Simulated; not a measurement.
**AlNH₃+ (singlet): inputs that go wrong**

2 inputs are run for AlNH₃+ (singlet) as typed; the log has to tell whether the result can be used and what must change.

Program: an electronic-structure code, Gaussian basis. Level of theory: the settings change from run to run. These are calculated values, not measurements.

24 further runs of the same task are left out: 3 for a known fault of the program, 11 that didn't finish, 10 set aside as unsound or not needed.

### 1 The system

The geometry is a PBE0/def2-TZVP stationary point (not a proven minimum) of the parent state, kept for this charge and spin.

5 atoms, charge 1, spin multiplicity 1.

Atoms are counted from 1 here; the program's logs count them from 0.

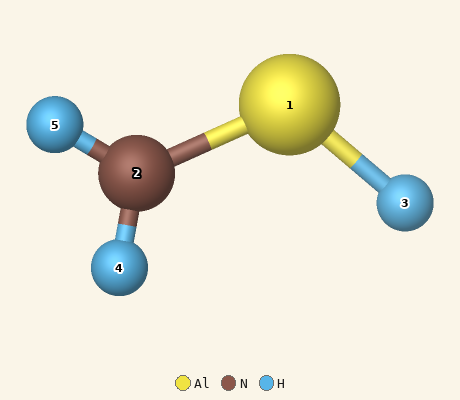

The geometry (aluminium yellow, nitrogen brown, hydrogen blue); atoms are numbered from 1 in the order of the file.

As a file:

```tsv
atom	x (Å)	y (Å)	z (Å)
Al1	0.0000	-0.1040	0.6488
N2	0.0000	0.0875	-1.1147
H3	0.0000	1.2565	1.4988
H4	0.0000	0.9771	-1.5913
H5	0.0000	-0.6657	-1.7833
```

### 2 Try 1

The input, in.yaml:

```yaml
crystal:
  periodic: [false, false, false]
  atoms:
    - {symbol: Al, position_ang: [0.000000, -0.104009, 0.648758]}
    - {symbol: N, position_ang: [0.000000, 0.087527, -1.114734]}
    - {symbol: H, position_ang: [0.000000, 1.256470, 1.498750]}
    - {symbol: H, position_ang: [0.000000, 0.977077, -1.591329]}
    - {symbol: H, position_ang: [0.000000, -0.665655, -1.783277]}
basis:
  gaussian: {orbitals: 6-31G}
total_charge: 1
magnetization: {spin_polarized: true, initial_magnetization: 1}
hamiltonian: {xc: hf}
scf: {lower_state_search: off}
output: {forces: true, orbitals: {seedname: orbitals}}
```

On the command line:

```console
$ dft run in.yaml --threads 1 --pin off --events-out ev --progress --plain --max-ram 2393MiB
```

The program printed:

```text
Error: a molecule whose nuclei and cores have a total charge of 23 cannot have a net charge of 1 together with 1 unpaired electrons
```

Wall time 0.09 s (1 thread of Intel Xeon at 2.50GHz, shared host).

What is wrong: The run was refused. The number of unpaired electrons doesn't fit the electron count. To mend it, make charge and initial_magnetization agree.

### 3 Try 2

The input, in.yaml:

```yaml
crystal:
  periodic: [false, false, false]
  atoms:
    - {symbol: Al, position_ang: [0.000000, -0.104009, 0.648758]}
    - {symbol: N, position_ang: [0.000000, 0.087527, -1.114734]}
    - {symbol: H, position_ang: [0.000000, 1.256470, 1.498750]}
    - {symbol: H, position_ang: [0.000000, 0.977077, -1.591329]}
    - {symbol: H, position_ang: [0.000000, -0.665655, -1.783277]}
basis:
  gaussian: {orbitals: def2-SVP}
total_charge: 1
correlation: {active_space: {ras: {orbitals: [5, 0, 36], electrons: 11, max_holes: 2, max_particles: 2}, fixed_orbitals: true}}
```

Same command.

The program printed:

```text
Functional definition: HF
  name "HF"
  cite "Fock, Z. Phys. 61, 126 (1930) doi:10.1007/BF01340294"
  parent pbe
  exchange = exact_x
  correlation = 0
458 factors; integrals over basis functions are off by at most 1.5e-3 eV
mean field evaluation 1: about -8093.0163 eV, gradient 6.0e1 eV
mean field evaluation 2: about -8093.0178 eV, gradient 6.0e1 eV
mean field evaluation 4: about -8101.0845 eV, gradient 3.1e0 eV
mean field evaluation 8: about -8101.1280 eV, gradient 1.2e-4 eV
mean field -8101.12801172 eV, -297.7109632889 hartree, gradient 1.9e-6 eV, S^2 0.000000; 0 other end points of the search recorded, 0 dependent functions left out
reference -8101.12801172 eV, -297.7109632889 hartree; 11, 11 occupied and 36, 36 virtual orbitals, 458 factors
Error: 11 electrons in 41 orbitals form no window around the highest filled level of the reference
```

It took 1.2 s on 1 thread of Intel Xeon at 2.50GHz, shared host.

What is wrong: The run stopped with an error. The electron count of the restricted space is wrong. To mend it, count the correlated electrons again.

### 4 Summary

```tsv
try	level	ended	cause	time
1	HF/6-31G	refused	the number of unpaired electrons doesn't fit the electron count	0.09 s
2	CISD/def2-SVP	stopped by an error	the electron count of the restricted space is wrong	1.2 s
```

1 refused, 1 stopped by an error.
